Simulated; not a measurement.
# Si3N4 (P6_3/m): Nb_Si, q = 0

Wanted: the geometry of Nb_Si at charge 0 in Si3N4 (P6_3/m), and the states that it brings. We take a cell of 126 host atoms with 1 Si taken out and 1 Nb put in.

Method: plane-wave PAW DFT, PBEsol; relaxation and single points of a defect supercell.

## (1) Starting point

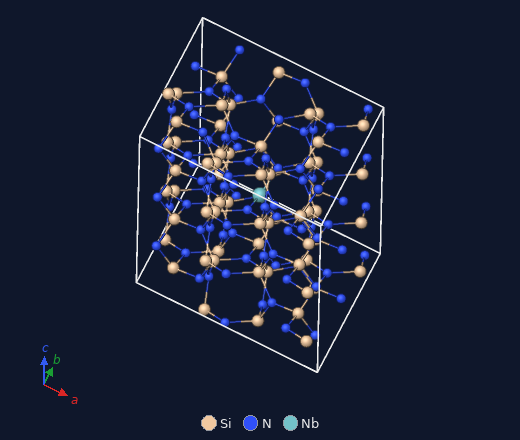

The starting structure, seen slightly off an axis (silicon light orange, nitrogen blue, niobium teal). Some periodic images of atoms are drawn too.

The cell holds 126 atoms: 53 Si, 72 N and 1 Nb. Cell: a = 13.206 Å, b = 13.206 Å, c = 8.731 Å, α = 90.0°, β = 90.0°, γ = 120.0°. It derives from Si3N4 (space group P6_3/m). Nearest the centre at fractional (0.353, 0.473, 0.583): Nb44 at 0.00 Å, N62 at 1.73 Å, N113 at 1.74 Å, N71 at 1.74 Å, N67 at 1.74 Å, Si86 at 2.91 Å, Si2 at 2.91 Å, Si56 at 3.00 Å.

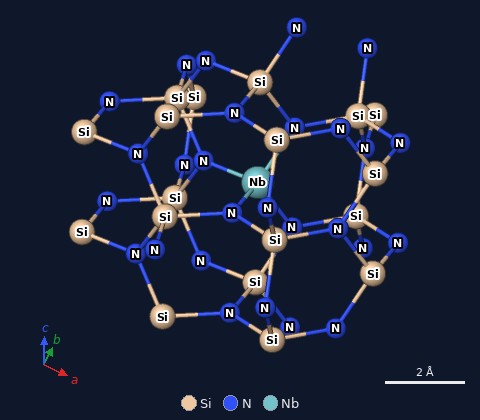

The atoms within 5 Å of the centre.

The host's dielectric constants go in as inputs: (4.29, 4.29, 4.37) for the electrons alone, (8.29, 8.29, 8.25) with the ions, from a response run on this crystal (DFPT, PBEsol) at that run's own cell.

The cell's shortest repeat is 8.7 Å.

The total moment is held at 1 μB.

## (2) Relaxation, PBEsol

Random displacements of about 0.05 Å break the site symmetry at the start, so that the relaxation can reach a distorted minimum if there is one. Forces are taken at one point at (¼, ¼, ¼). The electron count is odd, so at least one spin is unpaired; this run locks the moment at 1 μB.

File q0_M1.relax/input.yaml:

```yaml
crystal:
  lattice:
    - [11.43668588, 6.60297367, 0.0]
    - [-11.43668588, 6.60297367, 0.0]
    - [0.0, 0.0, 8.73076733]
  atoms:
    - { symbol: Si, position: [0.01950046, 0.80655545, 0.25] }
    - { symbol: Si, position: [0.3528338, 0.47322211, 0.25] }
    - { symbol: Si, position: [0.68616713, 0.13988878, 0.25] }
    - { symbol: Si, position: [0.21294502, 0.01950046, 0.08333333] }
    - { symbol: Si, position: [0.54627835, 0.68616713, 0.08333333] }
    - { symbol: Si, position: [0.87961168, 0.3528338, 0.08333333] }
    - { symbol: Si, position: [0.13988878, 0.45372165, 0.08333333] }
    - { symbol: Si, position: [0.47322211, 0.12038832, 0.08333333] }
    - { symbol: Si, position: [0.80655545, 0.78705498, 0.08333333] }
    - { symbol: Si, position: [0.19344455, 0.21294502, 0.25] }
    - { symbol: Si, position: [0.52677789, 0.87961168, 0.25] }
    - { symbol: Si, position: [0.86011122, 0.54627835, 0.25] }
    - { symbol: Si, position: [0.12038832, 0.6471662, 0.25] }
    - { symbol: Si, position: [0.45372165, 0.31383287, 0.25] }
    - { symbol: Si, position: [0.78705498, 0.98049954, 0.25] }
    - { symbol: Si, position: [0.31383287, 0.86011122, 0.08333333] }
    - { symbol: Si, position: [0.6471662, 0.52677789, 0.08333333] }
    - { symbol: Si, position: [0.98049954, 0.19344455, 0.08333333] }
    - { symbol: "N", position: [0.0, 0.66666667, 0.25] }
    - { symbol: "N", position: [0.33333333, 0.33333333, 0.25] }
    - { symbol: "N", position: [0.66666667, 0.0, 0.25] }
    - { symbol: "N", position: [0.0, 0.33333333, 0.08333333] }
    - { symbol: "N", position: [0.33333333, 0.0, 0.08333333] }
    - { symbol: "N", position: [0.66666667, 0.66666667, 0.08333333] }
    - { symbol: "N", position: [0.21345843, 0.45653274, 0.25] }
    - { symbol: "N", position: [0.54679176, 0.12319941, 0.25] }
    - { symbol: "N", position: [0.8801251, 0.78986608, 0.25] }
    - { symbol: "N", position: [0.09025902, 0.8801251, 0.08333333] }
    - { symbol: "N", position: [0.42359235, 0.54679176, 0.08333333] }
    - { symbol: "N", position: [0.75692569, 0.21345843, 0.08333333] }
    - { symbol: "N", position: [0.12319941, 0.57640765, 0.08333333] }
    - { symbol: "N", position: [0.45653274, 0.24307431, 0.08333333] }
    - { symbol: "N", position: [0.78986608, 0.90974098, 0.08333333] }
    - { symbol: "N", position: [0.21013392, 0.09025902, 0.25] }
    - { symbol: "N", position: [0.54346726, 0.75692569, 0.25] }
    - { symbol: "N", position: [0.87680059, 0.42359235, 0.25] }
    - { symbol: "N", position: [0.1198749, 0.21013392, 0.08333333] }
    - { symbol: "N", position: [0.45320824, 0.87680059, 0.08333333] }
    - { symbol: "N", position: [0.78654157, 0.54346726, 0.08333333] }
    - { symbol: "N", position: [0.24307431, 0.78654157, 0.25] }
    - { symbol: "N", position: [0.57640765, 0.45320824, 0.25] }
    - { symbol: "N", position: [0.90974098, 0.1198749, 0.25] }
    - { symbol: Si, position: [0.01950046, 0.80655545, 0.58333333] }
    - { symbol: Nb, position: [0.3528338, 0.47322211, 0.58333333], spin: 1.0 }
    - { symbol: Si, position: [0.68616713, 0.13988878, 0.58333333] }
    - { symbol: Si, position: [0.21294502, 0.01950046, 0.41666667] }
    - { symbol: Si, position: [0.54627835, 0.68616713, 0.41666667] }
    - { symbol: Si, position: [0.87961168, 0.3528338, 0.41666667] }
    - { symbol: Si, position: [0.13988878, 0.45372165, 0.41666667] }
    - { symbol: Si, position: [0.47322211, 0.12038832, 0.41666667] }
    - { symbol: Si, position: [0.80655545, 0.78705498, 0.41666667] }
    - { symbol: Si, position: [0.19344455, 0.21294502, 0.58333333] }
    - { symbol: Si, position: [0.52677789, 0.87961168, 0.58333333] }
    - { symbol: Si, position: [0.86011122, 0.54627835, 0.58333333] }
    - { symbol: Si, position: [0.12038832, 0.6471662, 0.58333333] }
    - { symbol: Si, position: [0.45372165, 0.31383287, 0.58333333] }
    - { symbol: Si, position: [0.78705498, 0.98049954, 0.58333333] }
    - { symbol: Si, position: [0.31383287, 0.86011122, 0.41666667] }
    - { symbol: Si, position: [0.6471662, 0.52677789, 0.41666667] }
    - { symbol: Si, position: [0.98049954, 0.19344455, 0.41666667] }
    - { symbol: "N", position: [0.0, 0.66666667, 0.58333333] }
    - { symbol: "N", position: [0.33333333, 0.33333333, 0.58333333] }
    - { symbol: "N", position: [0.66666667, 0.0, 0.58333333] }
    - { symbol: "N", position: [0.0, 0.33333333, 0.41666667] }
    - { symbol: "N", position: [0.33333333, 0.0, 0.41666667] }
    - { symbol: "N", position: [0.66666667, 0.66666667, 0.41666667] }
    - { symbol: "N", position: [0.21345843, 0.45653274, 0.58333333] }
    - { symbol: "N", position: [0.54679176, 0.12319941, 0.58333333] }
    - { symbol: "N", position: [0.8801251, 0.78986608, 0.58333333] }
    - { symbol: "N", position: [0.09025902, 0.8801251, 0.41666667] }
    - { symbol: "N", position: [0.42359235, 0.54679176, 0.41666667] }
    - { symbol: "N", position: [0.75692569, 0.21345843, 0.41666667] }
    - { symbol: "N", position: [0.12319941, 0.57640765, 0.41666667] }
    - { symbol: "N", position: [0.45653274, 0.24307431, 0.41666667] }
    - { symbol: "N", position: [0.78986608, 0.90974098, 0.41666667] }
    - { symbol: "N", position: [0.21013392, 0.09025902, 0.58333333] }
    - { symbol: "N", position: [0.54346726, 0.75692569, 0.58333333] }
    - { symbol: "N", position: [0.87680059, 0.42359235, 0.58333333] }
    - { symbol: "N", position: [0.1198749, 0.21013392, 0.41666667] }
    - { symbol: "N", position: [0.45320824, 0.87680059, 0.41666667] }
    - { symbol: "N", position: [0.78654157, 0.54346726, 0.41666667] }
    - { symbol: "N", position: [0.24307431, 0.78654157, 0.58333333] }
    - { symbol: "N", position: [0.57640765, 0.45320824, 0.58333333] }
    - { symbol: "N", position: [0.90974098, 0.1198749, 0.58333333] }
    - { symbol: Si, position: [0.01950046, 0.80655545, 0.91666667] }
    - { symbol: Si, position: [0.3528338, 0.47322211, 0.91666667] }
    - { symbol: Si, position: [0.68616713, 0.13988878, 0.91666667] }
    - { symbol: Si, position: [0.21294502, 0.01950046, 0.75] }
    - { symbol: Si, position: [0.54627835, 0.68616713, 0.75] }
    - { symbol: Si, position: [0.87961168, 0.3528338, 0.75] }
    - { symbol: Si, position: [0.13988878, 0.45372165, 0.75] }
    - { symbol: Si, position: [0.47322211, 0.12038832, 0.75] }
    - { symbol: Si, position: [0.80655545, 0.78705498, 0.75] }
    - { symbol: Si, position: [0.19344455, 0.21294502, 0.91666667] }
    - { symbol: Si, position: [0.52677789, 0.87961168, 0.91666667] }
    - { symbol: Si, position: [0.86011122, 0.54627835, 0.91666667] }
    - { symbol: Si, position: [0.12038832, 0.6471662, 0.91666667] }
    - { symbol: Si, position: [0.45372165, 0.31383287, 0.91666667] }
    - { symbol: Si, position: [0.78705498, 0.98049954, 0.91666667] }
    - { symbol: Si, position: [0.31383287, 0.86011122, 0.75] }
    - { symbol: Si, position: [0.6471662, 0.52677789, 0.75] }
    - { symbol: Si, position: [0.98049954, 0.19344455, 0.75] }
    - { symbol: "N", position: [0.0, 0.66666667, 0.91666667] }
    - { symbol: "N", position: [0.33333333, 0.33333333, 0.91666667] }
    - { symbol: "N", position: [0.66666667, 0.0, 0.91666667] }
    - { symbol: "N", position: [0.0, 0.33333333, 0.75] }
    - { symbol: "N", position: [0.33333333, 0.0, 0.75] }
    - { symbol: "N", position: [0.66666667, 0.66666667, 0.75] }
    - { symbol: "N", position: [0.21345843, 0.45653274, 0.91666667] }
    - { symbol: "N", position: [0.54679176, 0.12319941, 0.91666667] }
    - { symbol: "N", position: [0.8801251, 0.78986608, 0.91666667] }
    - { symbol: "N", position: [0.09025902, 0.8801251, 0.75] }
    - { symbol: "N", position: [0.42359235, 0.54679176, 0.75] }
    - { symbol: "N", position: [0.75692569, 0.21345843, 0.75] }
    - { symbol: "N", position: [0.12319941, 0.57640765, 0.75] }
    - { symbol: "N", position: [0.45653274, 0.24307431, 0.75] }
    - { symbol: "N", position: [0.78986608, 0.90974098, 0.75] }
    - { symbol: "N", position: [0.21013392, 0.09025902, 0.91666667] }
    - { symbol: "N", position: [0.54346726, 0.75692569, 0.91666667] }
    - { symbol: "N", position: [0.87680059, 0.42359235, 0.91666667] }
    - { symbol: "N", position: [0.1198749, 0.21013392, 0.75] }
    - { symbol: "N", position: [0.45320824, 0.87680059, 0.75] }
    - { symbol: "N", position: [0.78654157, 0.54346726, 0.75] }
    - { symbol: "N", position: [0.24307431, 0.78654157, 0.91666667] }
    - { symbol: "N", position: [0.57640765, 0.45320824, 0.91666667] }
    - { symbol: "N", position: [0.90974098, 0.1198749, 0.91666667] }
  host:
    repeats: [1, 1, 3]
    atoms:
      - { symbol: Si, position: [0.01950046, 0.80655545, 0.75] }
      - { symbol: Si, position: [0.3528338, 0.47322211, 0.75] }
      # ... 40 more atoms of the perfect host
basis:
  ecutwfc: 420
  xc_grid: 2
hamiltonian:
  xc: pbesol
  pseudopotentials: { kind: paw, paw: { folder: soft_1 }, xc_functional: pbe }
kpoints:
  mp_grid: { grid: [1, 1, 1], shift: [0.25, 0.25, 0.25] }
magnetization:
  spin_polarized: true
  initial_magnetization: 1
  spin_locking: { lock_magnetization: hard }
scf:
  occupations: { method: fixed }
  max_iter: 100
output:
  forces: true
  charged_corrections:
    epsilon: [4.29, 4.29, 4.37]
    static_epsilon: [8.29, 8.29, 8.25]
    defect_position: [0.352834, 0.473222, 0.583333]
relax:
  f_tol: 0.02
  max_steps: 80
  random_displacement: { amplitude: 0.05, seed: 4685 }
checkpoint:
  write: "../q0_M1.relax.run"
  compress: false
  write_wavefunctions: true
  write_every: 100000
```

Started as:

```console
$ dft run input.yaml --threads 4 --pin off --max-ram 15073MiB --backend cpu --events-out ev --progress --plain --runs-dir out
```

Numbers of over 12 decimals in the logs are rounded to 6 here.

The program printed:

```text
[... repeated set-up lines and file paths are left out, and long positions are rounded to six places ...]
Engine: dft, aarch64-unknown-linux-gnu
Pseudopotentials: kind: paw
Pseudopotential: Si, paw, valence charge 4, recommended cutoff 420 eV (normal), soft_1/Si.paw
Pseudopotential: N, paw, valence charge 5, recommended cutoff 420 eV (normal), soft_1/N.paw
Pseudopotential: Nb, paw, valence charge 13, recommended cutoff 420 eV (normal), soft_1/Nb.paw
Functional definition: PBEsol
  exchange = pbesol_x
  correlation = pbesol_c
Crystal: 126 atoms, lattice volume = 1318.628 Å³
Basis set: ecut = 420 eV, 25805 PW (Γ), exchange–correlation on 180×180×120 points (8 copies of the dense FFT grid, shifted against one another)
Bands: 419, of which v1, the nominal top of the filled ones, is band 293 counted from 1 (292 counted from 0)
Symmetry: 1 space group operations
k-points: 1
Non-local potential: Si, projectors of the file, l = 0: 2, l = 1: 2, l = 2: 1
Non-local potential: N, projectors of the file, l = 0: 2, l = 1: 2, l = 2: 1
Non-local potential: Nb, projectors of the file, l = 0: 3, l = 1: 2, l = 2: 2, l = 3: 1
PAW form: soft (Blöchl's): semilocal exchange-correlation on the pseudo side does not see the compensation charge
PAW frozen core: Si, regenerated for the run's functional, and the local potential with it (the file was generated under x = pbe(κ = 0.804, μ = 0.219515), c = pbe(β = 0.066725))
PAW frozen core: N, regenerated for the run's functional, and the local potential with it (the file was generated under x = pbe(κ = 0.804, μ = 0.219515), c = pbe(β = 0.066725))
PAW frozen core: Nb, regenerated for the run's functional, and the local potential with it (the file was generated under x = pbe(κ = 0.804, μ = 0.219515), c = pbe(β = 0.066725))
PAW one-centre angular grid: Si, 110 points (default); XC on 64 Gauss nodes
PAW one-centre angular grid: N, 110 points (default); XC on 64 Gauss nodes
PAW one-centre angular grid: Nb, 590 points (default); XC on 64 Gauss nodes
Initial density: superposition of atomic densities (chi_scale 0.1, normalization cell, long waves kept (reshape's long-wave potential 0.35 eV rms))
Starting moments: Σ|m| = 1 μB on 1 of 126 sites
Initial wavefunctions: pseudopotential atomic-orbital guess
Functional: x = pbesol(κ = 0.804, μ = 0.123457), c = pbesol(β = 0.046)
SCF iter   1: F=—  HF=-64926.392705 eV  |F-HF|=—  |Δ(HF+E_count)|=         —  Δρ=7.42e-2 (↑7.41e-2 ↓7.42e-2)  dr2=3.08e2  dr2_m=2.08e-1  M=1.000 μB ∫|m|=1.057 μB  β_m=0.30  ethr=3.10e-3  ⟨swp⟩=6.0  Hψ=3314  notcnv=0  defer=248
preconditioner: auto → Resta (q_TF=auto, 2.383 Å⁻¹)  ε∞=3.6  [insulator: Δε(μ)=0.633 eV  Ē_g=15.224 eV  n_scr=282 (ndim 8)  ℏωp=24.6 eV  f_vac=0.010  ε∞_Penn≈3.6]
spin=Collinear: Resta preconditioning applied to the charge; magnetization (m = ρ↑ − ρ↓) channel mixes plain (no charge-response kernel on spin).
SCF iter   2: F=—  HF=-64852.069039 eV  |F-HF|=—  |Δ(HF+E_count)|=    7.43e1  Δρ=3.82e-2 (↑3.80e-2 ↓3.82e-2)  dr2=8.09e1  dr2_m=1.07e-1  M=1.000 μB ∫|m|=1.063 μB  β_m=0.44  ethr=3.10e-3  ⟨swp⟩=3.0  Hψ=1445  notcnv=0  defer=247
SCF iter   3: F=—  HF=-64829.120477 eV  |F-HF|=—  |Δ(HF+E_count)|=    2.29e1  Δρ=1.38e-2 (↑1.38e-2 ↓1.38e-2)  dr2=5.39e0  dr2_m=2.67e-2  M=1.000 μB ∫|m|=1.063 μB  β_m=0.67  ethr=3.10e-3  ⟨swp⟩=4.0  Hψ=2060  notcnv=0  defer=247
SCF iter   4: F=—  HF=-64828.320469 eV  |F-HF|=—  |Δ(HF+E_count)|=   8.00e-1  Δρ=3.08e-3 (↑3.08e-3 ↓2.77e-3)  dr2=5.17e-1  dr2_m=2.57e-3  M=1.000 μB ∫|m|=1.078 μB  β_m=0.62  ethr=9.22e-4  ⟨swp⟩=3.5  Hψ=1316  notcnv=0  defer=248
SCF iter   5: F=—  HF=-64828.270034 eV  |F-HF|=—  |Δ(HF+E_count)|=   5.04e-2  Δρ=8.28e-4 (↑8.28e-4 ↓8.26e-4)  dr2=3.75e-2  dr2_m=2.84e-5  M=1.000 μB ∫|m|=1.075 μB  β_m=0.81  ethr=8.84e-5  ⟨swp⟩=5.0  Hψ=1199  notcnv=0  defer=249
[...]
relax step   6: F+E_penalty+E_count = -64835.29167601 eV  Δ(F+E_penalty+E_count) = -8.120e-3 eV  max|allowed force component| = 4.686e-2 eV/Å  Δτ_max = 0.0251 Å  (5 SCF iters, dr2 threshold 1.81e-5 eV, accepted)
[...]
relax step   7: F+E_penalty+E_count = -64835.29212404 eV  Δ(F+E_penalty+E_count) = -4.480e-4 eV  max|allowed force component| = 1.724e-2 eV/Å  Δτ_max = 0.0079 Å  (6 SCF iters, accepted)
NSCF: frozen V_eff on 1 k-points
[...]
SCF converged after 6 iterations
Stability checked in part: among states of this total moment the steps that led to this state did not find it unstable. No probe was made; neither looks for a lower state of another moment (fixed_total_moment; see scf.lower_state_search)
Magnetization: 1.0000 μB (293.0000 up, 292.0000 down)
Absolute magnetization: 1.0976 μB (∫|ρ↑−ρ↓|, with the PAW one-centre terms)
Spin contamination: 0.0024 ħ² per cell (⟨S²⟩ above its minimum at these occupations)
Per-site moments (μB) at R_I (Å): [(4.5600774766621874e-5, 0.712454), (0.00490777, 0.696913), (4.160195520197411e-5, 0.711292), [... 123 left out ...]
Free energy (F): -64835.292124 eV
Harris-Foulkes:  -64835.292124 eV  (|F-HF|=5.18e-9)
Internal energy: -64835.292124 eV  (E = F + TS)
E sigma→0 (E₀):  -64835.292124 eV
Fermi energy:    10.595959 (↑ 10.595959, ↓ 8.026225) eV
--- Per-component energies (eV) ---
  E_band       = 362.766576
  E_kinetic    = 12298.475849
  E_local      = -19520.342438  (includes V_loc(G=0)·N_el)
  E_nonlocal   = 3750.664864
  E_hartree    = 6920.450355
  E_xc         = -7487.331450
  E_vxc        = -8289.713610  (∫ρ·V_xc dr)
  E_paw        = -38325.410363  (= ΣΔE_a)
  E_vpaw       = -1717.283313  (= ΣTr[D̂ρ^β])
  E_aug_tail   = 0.064735  (compensation charges beyond the density's cutoff)
  E_ewald      = -22475.748219
  E_core_change = 3.884541  (= ΣΔE_core)
  E_smearing   = -0.000000  (= −TS)
  E_closure    = 0.000000  (closes the sum)
  Σ components = -64835.292124   (vs F -64835.292124, Δ=0.00e0)
--- Forces (eV/Å), atoms counted from 1 ---
  atom   1  Si     0.00049002    -0.00144469    -0.00114074
  atom   2  Si     0.00052045     0.00212581    -0.01122301
  [... 41 atoms left out ...]
  atom  44  Nb     0.00523515     0.01723882     0.00212244
  [... 2 atoms left out ...]
  atom  47  Si     0.00444789    -0.00200239     0.00572408
  [... 4 atoms left out ...]
  atom  52  Si     0.00253232     0.00120644    -0.00064657
  [... 3 atoms left out ...]
  atom  56  Si    -0.00065587    -0.00365603     0.00019536
  [... 5 atoms left out ...]
  atom  62  N      0.00709718    -0.00110882    -0.00150592
  [... 4 atoms left out ...]
  atom  67  N     -0.00990939    -0.01136589    -0.00008140
  [... 3 atoms left out ...]
  atom  71  N      0.00229038    -0.00296279     0.00604417
  [... 14 atoms left out ...]
  atom  86  Si     0.00146002     0.00286758     0.01154102
  [... 26 atoms left out ...]
  atom 113  N      0.00191090    -0.00251211    -0.00737277
  [... 13 atoms left out ...]
  max |Σ_I F_I| component: 1.39e-4 eV/Å
--- Band table (eV) ---
  k-point 0 ↑: bands = ["-45.7172", "-22.2819", "-22.0579", "-21.9654", [... 411 left out ...] "17.2474", "17.2771", "17.3112", "17.3189"]
  k-point 0 ↓: bands = ["-45.3142", "-22.0196", "-21.6751", "-21.2692", [... 411 left out ...] "17.2517", "17.2835", "17.3162", "17.3225"]
--- Relaxed structure (7 steps of the walk, 7 accepted, 0 SCFs on fresh bases) ---
  F+E_penalty+E_count = -64835.29212404 eV   max|allowed force component| = 1.724e-2 eV/Å
  atoms:
    - { symbol: Si, position: [0.018961, 0.805484, 0.249175] }
    - { symbol: Si, position: [0.350739, 0.473011, 0.242687] }
    [... 41 atoms left out ...]
    - { symbol: Nb, position: [0.372905, 0.479452, 0.583318] }
    [... 2 atoms left out ...]
    - { symbol: Si, position: [0.552490, 0.692723, 0.412914] }
    [... 4 atoms left out ...]
    - { symbol: Si, position: [0.188195, 0.204393, 0.583416] }
    [... 3 atoms left out ...]
    - { symbol: Si, position: [0.454984, 0.307939, 0.583394] }
    [... 5 atoms left out ...]
    - { symbol: N, position: [0.330097, 0.314497, 0.583483] }
    [... 4 atoms left out ...]
    - { symbol: N, position: [0.210604, 0.459461, 0.583385] }
    [... 3 atoms left out ...]
    - { symbol: N, position: [0.433668, 0.555969, 0.390017] }
    [... 14 atoms left out ...]
    - { symbol: Si, position: [0.350716, 0.472998, 0.924037] }
    [... 26 atoms left out ...]
    - { symbol: N, position: [0.433611, 0.555939, 0.776687] }
    [... 13 atoms left out ...]
```

Elapsed: 7.1 min, on 4 threads of Arm Neoverse V1, shared host; peak memory 5.6 GiB; 28 min of CPU time.

(Part 1 of 2 ends here.)

[Logs are printed without paths, hosts, clocks, repeated set-up lines and the standing remarks that a program may print on its own settings, such as how far it seeks lower states.]

[Hosts, paths, dates, database ids (printed as entryN), source tags and the programs' standing remarks are cut or masked in the printed files.]

[A defect's name tells the site on which it was built; relaxed atoms can leave that site.]

[For some hosts the program warned that the k-mesh of the response run may be too coarse for force constants and the static dielectric constant; such warnings are not shown here.]
